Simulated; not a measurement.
# Band gap of SnF4 (I4/mmm) from density functionals to GW

What gap does each level of theory give for SnF4 (I4/mmm), and in what time?

Main program and level: unnamed code; density functionals, hybrids and G0W0, plane waves, PAW.

### Step 1. The starting structure

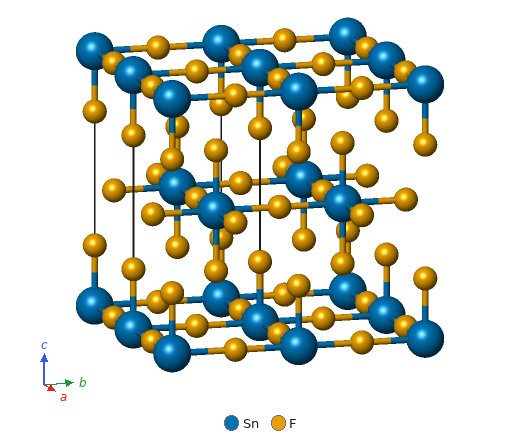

The cell as given, slightly off an axis (tin blue, fluorine orange). 2×2×1 cells are drawn. This picture shows the conventional cell, with its axes. Some periodic images of atoms are drawn too.

The cell and positions come from the Crystallography Open Database and are kept as given unless a step says otherwise. The default PAW set here is soft_2. Its files were made with PBE.

### Step 2. LDA on the 8×8×8 mesh

This step: DFT, LDA, plane waves, PAW.

The input, input.yaml:

```yaml
crystal:
  lattice:
    - [-2.025, 2.025, 3.965]
    - [2.025, -2.025, 3.965]
    - [2.025, 2.025, -3.965]
  atoms:
    - { symbol: Sn, position: [0.0, 0.0, 0.0] }
    - { symbol: F, position: [0.237, 0.237, 0.0] }
    - { symbol: F, position: [0.763, 0.763, 0.0] }
    - { symbol: F, position: [0.5, 0.0, 0.5] }
    - { symbol: F, position: [0.0, 0.5, 0.5] }
kpoints:
  mp_grid: { grid: [8, 8, 8] }
  band_path:
    path:
      - [0.0, 0.0, 0.0]
      - [0.0, 0.0, 0.5]
      - [0.25, 0.25, 0.25]
      - [0.0, 0.5, 0.0]
      - [0.5, 0.5, -0.5]
      - [0.3152084205, 0.6847915795, -0.3152084205]
      - [-0.3152084205, 0.3152084205, 0.3152084205]
      - [-0.1304168409, 0.1304168409, 0.5]
    npoints: 1
hamiltonian:
  xc: lda
scf:
  occupations: { method: fixed }
  n_extra_bands: 5
output:
  forces: true
  stress: true
  eigenvalues: true
```

Run with:

```
> dft run input.yaml --threads 3 --pin off --max-ram 64512MiB --backend cuda --events-out ev --progress --plain --runs-dir out --devices 1 --max-vram 24GiB  # rebuilt from the run's record
```

Numbers of over 12 decimals in the logs are rounded to 6 here.

The program printed:

```text
scf.n_extra_bands = 5 over 21 filled bands (N_el = 42.0): the run solves 26 bands
GPUs: using 1 of 1 available (devices: 1).
Engine: dft, x86_64-unknown-linux-gnu
Pseudopotentials: kind: paw
Pseudopotential: Sn, paw, valence charge 14, recommended cutoff 420 eV (normal), Sn.paw
Pseudopotential: F, paw, valence charge 7, recommended cutoff 420 eV (normal), F.paw
Functional definition: SPW92
  exchange = slater_x
  correlation = pw_c
device memory: the entry about to start is reckoned to put 2.3 GiB on a device that reports 51.2 GiB free (of which the cap on the GPU budget leaves the run 24.0 GiB)
GPU FFT provider: cuFFT
GPU libraries: cuBLAS 13.8.2, cuFFT 12.4.0, cuSOLVER 12.3.4
Crystal: 5 atoms, lattice volume = 65.036 Å³
Basis set: ecut = 420 eV, 1273 PW (Γ)
Bands: 26, of which v1, the nominal top of the filled ones, is band 21 counted from 1 (20 counted from 0)
Symmetry: 16 space group operations
Space group: I4/mmm (ITA 139), of the structure as read, at distance tolerance 4.0e-5 Å
k-points: 59 of 512
Non-local potential: Sn, projectors of the file, l = 0: 2, l = 1: 2, l = 2: 2, l = 3: 2
Non-local potential: F, projectors of the file, l = 0: 2, l = 1: 2, l = 2: 1
PAW form: soft (Blöchl's): semilocal exchange-correlation on the pseudo side does not see the compensation charge
PAW frozen core: Sn, regenerated for the run's functional, and the local potential with it (the file was generated under x = pbe(κ = 0.804, μ = 0.219515), c = pbe(β = 0.066725))
PAW frozen core: F, regenerated for the run's functional, and the local potential with it (the file was generated under x = pbe(κ = 0.804, μ = 0.219515), c = pbe(β = 0.066725))
PAW one-centre angular grid: Sn, 590 points (default); XC on 64 Gauss nodes
PAW one-centre angular grid: F, 110 points (default); XC on 64 Gauss nodes
Initial density: superposition of atomic densities (neutral atoms: chi_scale 0, normalization atom), corrected by the library's trained network
Initial wavefunctions: pseudopotential atomic-orbital guess
GPU buffer pool allocated for 46656 grid points (all kernels)
GPU transforms: local potential and band sums: pruned to the plane-wave sphere, on 36×36×36
Functional: x = slater, c = lda
SCF iter   1: F=—  HF=-9055.206258 eV  |F-HF|=—  |Δ(HF+E_count)|=         —  Δρ=2.12e-2  dr2=2.00e-1  ethr=1.77e-3  ⟨swp⟩=4.1  Hψ=6594  notcnv=0  defer=170
preconditioner: auto → none  [insulator: Δε(μ)=3.167 eV  Ē_g=20.064 eV  n_scr=14 (ndim 8)  ℏωp=29.8 eV  f_vac=0.107  ε∞_Penn≈3.2]
SCF iter   2: F=—  HF=-9055.156029 eV  |F-HF|=—  |Δ(HF+E_count)|=   5.02e-2  Δρ=1.02e-2  dr2=3.21e-2  ethr=4.77e-4  ⟨swp⟩=2.2  Hψ=3251  notcnv=0  defer=165
SCF iter   3: F=—  HF=-9055.144900 eV  |F-HF|=—  |Δ(HF+E_count)|=   1.11e-2  Δρ=2.00e-3  dr2=1.14e-3  ethr=7.63e-5  ⟨swp⟩=2.2  Hψ=2375  notcnv=0  defer=174
SCF iter   4: F=—  HF=-9055.144614 eV  |F-HF|=—  |Δ(HF+E_count)|=   2.86e-4  Δρ=1.02e-3  dr2=4.62e-4  ethr=2.71e-6  ⟨swp⟩=2.6  Hψ=2732  notcnv=0  defer=176
SCF iter   5: F=—  HF=-9055.144542 eV  |F-HF|=—  |Δ(HF+E_count)|=   7.21e-5  Δρ=2.40e-4  dr2=1.90e-5  ethr=1.10e-6  ⟨swp⟩=2.0  Hψ=2183  notcnv=0  defer=176
SCF iter   6: F=—  HF=-9055.144591 eV  |F-HF|=—  |Δ(HF+E_count)|=   4.93e-5  Δρ=3.42e-5  dr2=2.99e-7  ethr=4.53e-8  ⟨swp⟩=2.6  Hψ=2657  notcnv=0  defer=60
SCF iter   7: F=-9055.144591 eV  HF=-9055.144591 eV  |F-HF|=4.46e-8  |Δ(HF+E_count)|=   6.32e-8  Δρ=1.09e-5  dr2=5.46e-8  ethr=2.38e-10  ⟨swp⟩=10.3  Hψ=8034  notcnv=0
SCF 1 converged in 7 iterations: F = -9055.144591 eV  dr2 = 5.46e-8
[...]
device memory: the entry about to start is reckoned to put 1.3 GiB on a device that reports 49.5 GiB free (of which the cap on the GPU budget leaves the run 24.0 GiB)
NSCF: frozen V_eff on 8 k-points
SCF converged after 7 iterations
Free energy (F): -9055.144591 eV
Harris-Foulkes:  -9055.144591 eV  (|F-HF|=4.46e-8)
Internal energy: -9055.144591 eV  (E = F + TS)
E sigma→0 (E₀):  -9055.144591 eV
Fermi energy:    2.295313 eV
--- Per-component energies (eV) ---
  E_band       = -311.344749
  E_kinetic    = 1008.706186
  E_local      = -3443.162189  (includes V_loc(G=0)·N_el)
  E_nonlocal   = 278.977010
  E_hartree    = 1491.773583
  E_xc         = -684.687087
  E_vxc        = -495.446792  (∫ρ·V_xc dr)
  E_paw        = -4758.396297  (= ΣΔE_a)
  E_vpaw       = -643.983291  (= ΣTr[D̂ρ^β])
  E_aug_tail   = 0.008153  (compensation charges beyond the density's cutoff)
  E_ewald      = -2949.241856
  E_core_change = 0.877905  (= ΣΔE_core)
  E_smearing   = -0.000000  (= −TS)
  E_closure    = -0.000000  (closes the sum)
  Σ components = -9055.144591   (vs F -9055.144591, Δ=0.00e0)
--- Forces (eV/Å), atoms counted from 1 ---
  atom   1  Sn    -0.00000000     0.00000000     0.00000000
  atom   2  F     -0.00000000    -0.00000000     0.06044899
  atom   3  F      0.00000000     0.00000000    -0.06044899
  atom   4  F     -0.00000000    -0.00000000     0.00000000
  atom   5  F     -0.00000000    -0.00000000     0.00000000
  max |Σ_I F_I| component: 2.08e-17 eV/Å
--- Stress (GPa, compression-positive) ---
       -0.609745       0.000000       0.000000
        0.000000      -0.609745      -0.000000
        0.000000       0.000000      -1.404753
  P = ⅓ Tr σ = -0.8747 GPa (-8.747 kbar)
--- Band table (eV; the first three rows and the last of 59) ---
  k-point 0: bands = [... 17 lower, 1.0469, 1.0522, 2.0490, 2.0490, 5.6212, 13.6513, 14.8065, 14.8065, ... 1 higher]
  k-point 1: bands = [... 17 lower, 1.2084, 1.2145, 1.7617, 2.0538, 6.1099, 13.7691, 14.2160, 14.8156, ... 1 higher]
  k-point 2: bands = [... 17 lower, 1.1991, 1.4530, 1.6374, 2.0565, 7.3170, 12.8569, 13.4838, 14.6159, ... 1 higher]
  k-point 58: bands = [... 17 lower, 1.2332, 1.2332, 2.1330, 2.1330, 6.8191, 12.5204, 14.5277, 15.3158, ... 1 higher]
```

Run time: 13 s. Hardware: 1 × NVIDIA H100 80GB HBM3 (shared by 3 runs) with 3 threads of AMD EPYC 7R13 (Zen 3), shared host; peak memory 0.94 GiB; 19 s of CPU time.

This step gave:

```
pressure             : -0.8747 GPa
gap                  : 3.326 eV
valence top at       : X
conduction bottom at : Γ
least direct gap     : 3.572 eV
```

Over mesh and listed points the gap is 3.326 eV, from k = (0.000, 0.000, 0.500) to k = Γ. The least direct gap found is 3.572 eV, at k = Γ.

### Step 3. PBE on the 8×8×8 mesh

Levels along a band path and on the mesh show where this functional puts the band edges.

This step: DFT, PBE, plane waves, PAW.

The input, input.yaml:

```yaml
crystal:
  lattice:
    - [-2.025, 2.025, 3.965]
    - [2.025, -2.025, 3.965]
    - [2.025, 2.025, -3.965]
  atoms:
    - { symbol: Sn, position: [0.0, 0.0, 0.0] }
    - { symbol: F, position: [0.237, 0.237, 0.0] }
    - { symbol: F, position: [0.763, 0.763, 0.0] }
    - { symbol: F, position: [0.5, 0.0, 0.5] }
    - { symbol: F, position: [0.0, 0.5, 0.5] }
kpoints:
  mp_grid: { grid: [8, 8, 8] }
  band_path:
    path:
      - [[0.0, 0.0, 0.0], [1.140690938107e-17, -1.140690938107e-17, 0.5], [0.25, 0.25, 0.25], [1.330369694729e-17, 0.5, -1.330369694729e-17], [0.0, 0.0, 0.0], [0.5, 0.5, -0.5], [0.3152084204634, 0.6847915795366, -0.3152084204634]]
      - [[-0.3152084204634, 0.3152084204634, 0.3152084204634], [0.0, 0.0, 0.0]]
      - [[1.140690938107e-17, -1.140690938107e-17, 0.5], [-0.1304168409268, 0.1304168409268, 0.5]]
      - [[0.5, 0.5, -0.1304168409268], [0.5, 0.5, -0.5]]
    npoints: 10
hamiltonian:
  xc: pbe
scf:
  occupations: { method: fermi_dirac, width: 0.02 }
  n_extra_bands: 5
output:
  forces: true
  stress: true
  eigenvalues: true
  write_density: true
  write_potential: true
  elf: true
  volumetric_format: npy
```

The program printed:

```text
[...]
GPUs: using 1 of 1 available (devices: 1).
[...]
GPU FFT provider: cuFFT
GPU libraries: cuBLAS 13.8.2, cuFFT 12.4.0, cuSOLVER 12.3.4
Crystal: 5 atoms, lattice volume = 65.036 Å³
Basis set: ecut = 420 eV, 1273 PW (Γ), exchange–correlation on 72×72×72 points (8 copies of the dense FFT grid, shifted against one another)
Bands: 26, of which v1, the nominal top of the filled ones, is band 21 counted from 1 (20 counted from 0)
Symmetry: 16 space group operations
[...]
k-points: 59 of 512
[...]
GPU buffer pool allocated for 46656 grid points (all kernels)
[...]
SCF iter   1: F=—  HF=-9258.210933 eV  |F-HF|=—  |Δ(HF+E_count)|=         —  Δρ=2.22e-3  dr2=2.96e-3  ethr=1.77e-3  ⟨swp⟩=6.3  Hψ=7493  notcnv=0
[...]
--- Forces (eV/Å), atoms counted from 1 ---
  atom   1  Sn    -0.00000000     0.00000000    -0.00000000
  atom   2  F     -0.00000000     0.00000000     0.64932809
  atom   3  F     -0.00000000     0.00000000    -0.64932809
  atom   4  F     -0.00000000     0.00000000     0.00000000
  atom   5  F      0.00000000     0.00000000     0.00000000
  max |Σ_I F_I| component: 2.22e-16 eV/Å
--- Stress (GPa, compression-positive) ---
        8.354946       0.000000       0.000000
        0.000000       8.354946       0.000000
        0.000000      -0.000000       8.669534
  P = ⅓ Tr σ = 8.4598 GPa (84.598 kbar)
--- Band table (eV; the first three rows and the last of 59) ---
  k-point 0: bands = [... 17 lower, 1.5009, 1.5009, 2.4672, 2.4672, 6.2662, 14.5108, 15.5800, 15.5800, ... 1 higher]
  k-point 1: bands = [... 17 lower, 1.6467, 1.6634, 2.1954, 2.4719, 6.7505, 14.5933, 14.9786, 15.6221, ... 1 higher]
  k-point 2: bands = [... 17 lower, 1.6561, 1.8751, 2.0720, 2.4746, 7.9614, 13.6032, 14.2412, 15.3771, ... 1 higher]
  k-point 58: bands = [... 17 lower, 1.6689, 1.6689, 2.5485, 2.5485, 7.4451, 13.2866, 15.4129, 16.0791, ... 1 higher]
[key lines of the parts left out:]
SCF converged after 7 iterations
Free energy (F): -9258.211895 eV
Fermi energy:    4.504376 eV
```

It took 11 s on 1 × NVIDIA H100 80GB HBM3 (shared by 3 runs) with 3 threads; peak memory 0.97 GiB; 6.1 s of CPU time.

This step gave:

- pressure: 8.460 GPa
- filled bands: 21
- gap: 3.561 eV
- valence top at: X
- conduction bottom at: Γ
- least direct gap: 3.799 eV

Over mesh and path the gap is 3.561 eV, from k = (0.000, 0.000, 0.500) to k = Γ. The least direct gap found is 3.799 eV, at k = Γ. The pressure in this cell is 8 GPa; the cell is kept. PBE against LDA: 3.561 − 3.326 = +0.235 eV, with the same mesh, files and cutoff, and both edges at the same k points.

### Step 4. PBE+SOC on the 8×8×8 mesh

This run has two-component orbitals with spin-orbit coupling.

This step: DFT, PBE with spin-orbit coupling, plane waves, PAW.

input.yaml, the sections that differ from step 3:

```yaml
kpoints:
  mp_grid: { grid: [8, 8, 8] }
  band_path:
    path:
      - [0.0, 0.0, 0.0]
      - [0.0, 0.0, 0.5]
      - [0.25, 0.25, 0.25]
      - [0.0, 0.5, 0.0]
      - [0.5, 0.5, -0.5]
      - [0.3152084205, 0.6847915795, -0.3152084205]
      - [-0.3152084205, 0.3152084205, 0.3152084205]
      - [-0.1304168409, 0.1304168409, 0.5]
    npoints: 1
scf:
  occupations: { method: fixed }
  n_extra_bands: 10
magnetization:
  noncollinear: true
  spin_orbit: true
output:
  forces: true
  stress: true
  eigenvalues: true
# crystal, hamiltonian: as in step 3
```

The program printed:

```text
[...]
GPUs: using 1 of 1 available (devices: 1).
[...]
non-collinear run that drives no moment, with spin-orbit: no starting moment large enough to seed its density (crystal.atoms[].spin), no starting occupations that ask for one, no magnetisation constraint and no magnetic field, so the semilocal B_xc is pinned to zero
[...]
k-point 0: bands = [... 38 lower, 2.4432, 2.4432, 2.4869, 2.4869, 6.2689, 6.2689, 14.5118, 14.5118, ... 6 higher]
  k-point 1: bands = [... 38 lower, 2.1916, 2.1916, 2.4713, 2.4713, 6.7525, 6.7525, 14.5630, 14.5630, ... 6 higher]
  k-point 2: bands = [... 38 lower, 2.0717, 2.0717, 2.4728, 2.4728, 7.9607, 7.9607, 13.5105, 13.5105, ... 6 higher]
  k-point 58: bands = [... 38 lower, 2.5229, 2.5229, 2.5700, 2.5700, 7.4487, 7.4487, 13.2707, 13.2707, ... 6 higher]
[key lines of the parts left out:]
SCF converged after 8 iterations
Magnetization: |M| = 0.0000 μB,  M = (+0.0000, +0.0000, +0.0000) μB
Free energy (F): -9260.347493 eV
Fermi energy:    2.703999 eV
P = ⅓ Tr σ = 8.4357 GPa (84.357 kbar)
```

Elapsed: 5.7 s, on 1 × NVIDIA H100 80GB HBM3 (shared by 3 runs) with 3 threads; peak memory 0.99 GiB.

Numbers from this step:

```yaml
pressure: 8.436 GPa
gap: 3.565 eV
valence_top_at: X
conduction_bottom_at: Γ
least_direct_gap: 3.782 eV
```

Over mesh and listed points the gap is 3.565 eV, from k = (0.000, 0.000, 0.500) to k = Γ. The least direct gap found is 3.782 eV, at k = Γ. The pressure in this cell is 8 GPa; the cell is kept. PBE+SOC against PBE: 3.565 − 3.561 = +0.004 eV, with the same mesh, set of files (read in its fully relativistic form for the spin-orbit run) and cutoff, and both edges at the same k points. The spin-orbit run sees mesh and listed points alone, so its gap is an upper bound: the coupling can move an edge off these points, and the change over the zone, its sign included where it is small, is not known.

### Step 5. r2SCAN on the 8×8×8 mesh

r2SCAN is a meta-GGA: it depends on the kinetic-energy density as well as on the density and its gradient.

This step: DFT, r2SCAN, plane waves, PAW.

Changes to input.yaml since step 4:

```diff
@@ -25,9 +25,6 @@
 hamiltonian:
-  xc: pbe
+  xc: r2scan
 scf:
   occupations: { method: fixed }
-  n_extra_bands: 10
-magnetization:
-  noncollinear: true
-  spin_orbit: true
+  n_extra_bands: 5
 output:
@@ -36 +33,5 @@
   eigenvalues: true
+  write_density: true
+  write_potential: true
+  elf: true
+  volumetric_format: npy
```

The program printed:

```text
[...]
GPUs: using 1 of 1 available (devices: 1).
[...]
GPU FFT provider: cuFFT
GPU libraries: cuBLAS 13.8.2, cuFFT 12.4.0, cuSOLVER 12.3.4
Crystal: 5 atoms, lattice volume = 65.036 Å³
Basis set: ecut = 500 eV, 1663 PW (Γ), exchange–correlation on 144×144×144 points (64 copies of the dense FFT grid, shifted against one another)
[...]
k-point 0: bands = [... 17 lower, 0.8891, 0.8891, 1.8615, 1.8615, 6.4187, 14.7593, 16.0627, 16.0627, ... 1 higher]
  k-point 1: bands = [... 17 lower, 1.0221, 1.0534, 1.5964, 1.8667, 6.9157, 14.8852, 15.4348, 16.0505, ... 1 higher]
  k-point 2: bands = [... 17 lower, 1.0629, 1.2397, 1.4650, 1.8709, 8.1730, 14.0100, 14.6291, 15.8281, ... 1 higher]
  k-point 58: bands = [... 17 lower, 1.0437, 1.0437, 1.9432, 1.9432, 7.6577, 13.5396, 15.5728, 16.5948, ... 1 higher]
[key lines of the parts left out:]
SCF converged after 7 iterations
Free energy (F): -9279.167416 eV
Fermi energy:    2.101745 eV
P = ⅓ Tr σ = 2.1433 GPa (21.433 kbar)
```

Run time: 4.6 s. Hardware: 1 × NVIDIA H100 80GB HBM3 (shared by 3 runs) with 3 threads; peak memory 1.1 GiB; 5.4 s of CPU time.

This step gave:

| Property | Result |
| --- | --- |
| pressure | 2.143 GPa |
| gap | 4.317 eV |
| valence top at | X |
| conduction bottom at | Γ |
| least direct gap | 4.557 eV |

Over mesh and listed points the gap is 4.317 eV, from k = (0.000, 0.000, 0.500) to k = Γ. The least direct gap found is 4.557 eV, at k = Γ. r2SCAN against PBE: 4.317 − 3.561 = +0.756 eV. The runs also differ in plane-wave cutoff (420 eV and 500 eV), so how much of this comes from the functional alone is not known.

### Step 6. HSE06 on the 6×6×6 mesh

HSE06 mixes in a quarter of exact exchange at short range.

This step: DFT, HSE06, plane waves, PAW.

Changes to input.yaml since step 5:

```diff
@@ -12,3 +12,3 @@
 kpoints:
-  mp_grid: { grid: [8, 8, 8] }
+  mp_grid: { grid: [6, 6, 6] }
   band_path:
@@ -25,3 +25,3 @@
 hamiltonian:
-  xc: r2scan
+  xc: hse06
 scf:
```

The program printed:

```text
[...]
--- Band table (eV; the first three rows and the last of 30) ---
  k-point 0: bands = [... 17 lower, -0.2924, -0.1884, 0.7345, 0.7345, 6.7323, 15.1188, 16.4975, 16.4975, ... 1 higher]
  k-point 1: bands = [... 17 lower, -0.0734, 0.0032, 0.2987, 0.7413, 7.6082, 15.3249, 15.3975, 16.4981, ... 1 higher]
  k-point 2: bands = [... 17 lower, 0.0246, 0.1955, 0.6294, 0.7280, 9.6641, 13.3289, 14.4836, 15.5027, ... 1 higher]
  k-point 29: bands = [... 17 lower, -0.1190, -0.1190, 0.8042, 0.8042, 8.0152, 13.9195, 15.9167, 17.0694, ... 1 higher]
[key lines of the parts left out:]
Free energy (F): -9261.722465 eV
Fermi energy:    0.968101 eV
P = ⅓ Tr σ = 2.6547 GPa (26.547 kbar)
```

Elapsed: 32 s, on 1 × NVIDIA H100 80GB HBM3 (shared by 3 runs) with 3 threads; peak memory 3 GiB; 62 s of CPU time.

This step gave:

| Property | Result |
| --- | --- |
| gap | 5.764 eV |
| valence top at | X |
| conduction bottom at | Γ |
| least direct gap | 5.998 eV |
| exact-exchange fraction | 0.25 |

Over mesh and listed points the gap is 5.764 eV, from k = (0.000, 0.000, 0.500) to k = Γ. The least direct gap found is 5.998 eV, at k = Γ. HSE06 against PBE: 5.764 − 3.561 = +2.203 eV. The runs also differ in mesh (8×8×8 and 6×6×6), so how much of this comes from the functional alone is not known. The program's warnings for this run: stress exchange threshold loose; stress scf threshold loose.

### Step 7. PBE0 on the 6×6×6 mesh

PBE0 mixes in a quarter of exact exchange at all distances.

This step: DFT, PBE0, plane waves, PAW.

Changes to input.yaml since step 6:

```diff
@@ -25,3 +25,3 @@
 hamiltonian:
-  xc: hse06
+  xc: pbe0
 scf:
@@ -33,5 +33 @@
   eigenvalues: true
-  write_density: true
-  write_potential: true
-  elf: true
-  volumetric_format: npy
```

The program printed:

```text
[...]
GPUs: using 1 of 1 available (devices: 1).
[...]
GPU FFT provider: cuFFT
GPU libraries: cuBLAS 13.8.2, cuFFT 12.4.0, cuSOLVER 12.3.4
Crystal: 5 atoms, lattice volume = 65.036 Å³
Basis set: ecut = 420 eV, 1273 PW (Γ), exchange–correlation on 72×72×72 points (8 copies of the dense FFT grid, shifted against one another)
[...]
--- Band table (eV; the first three rows and the last of 30) ---
  k-point 0: bands = [... 17 lower, -0.7117, -0.5929, 0.3232, 0.3232, 7.0859, 15.4949, 16.8732, 16.8732, ... 1 higher]
  k-point 1: bands = [... 17 lower, -0.4905, -0.4145, -0.1164, 0.3292, 7.9700, 15.7042, 15.7713, 16.8710, ... 1 higher]
  k-point 2: bands = [... 17 lower, -0.3841, -0.2192, 0.2150, 0.3145, 10.0383, 13.6957, 14.8612, 15.8742, ... 1 higher]
  k-point 29: bands = [... 17 lower, -0.5360, -0.5360, 0.3909, 0.3909, 8.3859, 14.2952, 16.2911, 17.4486, ... 1 higher]
[key lines of the parts left out:]
Free energy (F): -9261.418382 eV
Fermi energy:    0.555745 eV
P = ⅓ Tr σ = 2.6024 GPa (26.024 kbar)
```

It took 54 s on 1 × NVIDIA H100 80GB HBM3 (shared by 3 runs) with 3 threads; peak memory 3 GiB.

Numbers from this step:

| Property | Result |
| --- | --- |
| gap | 6.530 eV |
| valence top at | X |
| conduction bottom at | Γ |
| least direct gap | 6.763 eV |
| exact-exchange fraction | 0.25 |

Over mesh and listed points the gap is 6.530 eV, from k = (0.000, 0.000, 0.500) to k = Γ. The least direct gap found is 6.763 eV, at k = Γ. PBE0 against HSE06: 6.530 − 5.764 = +0.766 eV, with the same mesh, files and cutoff, and both edges at the same k points. The program's warnings for this run: stress exchange threshold loose; stress scf threshold loose.

(Part 1 of 2 ends here.)

[Paths, hosts, dates, memory and timing lines, banners, echoed tables and standing remarks are left out of the program output.]

[Logs are printed without paths, hosts, clocks, repeated set-up lines and the standing remarks that a program may print on its own settings, such as how far it seeks lower states.]

[Runs of the session that timed out or met a known fault of the program may be left out.]

[Cells called generated may have been cut or substituted from an entry of the Crystallography Open Database or the Materials Project.]

[Hosts, paths, dates, database ids (printed as entryN), source tags and the programs' standing remarks are cut or masked in the printed files.]

[Where an RPA ε∞ is given, it is that of the G0W0 mesh and is not shown converged in it. Names of k-points follow the symmetry that the program found, which can be lower than the space group named. Band edges on a path are those of the sampled points; other points can move an edge, and change direct to indirect where valleys lie close.]

[Hybrid gaps are those of their k-mesh and are not shown converged in it.]
